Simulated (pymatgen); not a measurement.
# Simulated X-ray powder pattern of Fe

Fe is cubic, space group Im3̄m (No. 229). What is shown is a simulation from the crystal structure: Cu Kα radiation (1.5418 Å), from 5° to 150°, kinematic theory, a B factor of 0.6 Å². Lines under 0.5 % of the strongest are left out. Each line is drawn as a peak 0.58° wide.

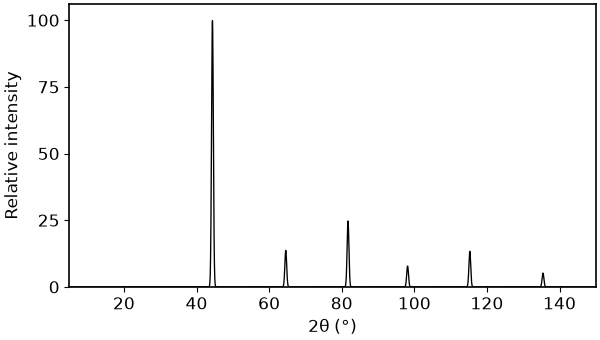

**Which spacing of lattice planes gives the strongest line?** d = λ / (2 sin θ) = 1.5418 / (2 × sin 22.195°) = 2.041 Å; the planes are (110).

**Where would the line at 81.74° stand with Co Kα radiation (1.79026 Å)?** The spacing stays at 1.178 Å, so sin θ = 1.79026 / (2 × 1.178) = 0.7599 and 2θ = 98.9°.

**The line at 81.74° is (211). How long is the edge of the cubic cell?** a = d√6 = 1.178 × 2.449 = 2.88 Å.

Measured cost: 3.3 s on 1 thread of Arm Neoverse N1, shared host (pymatgen, X-ray powder pattern, Fe).
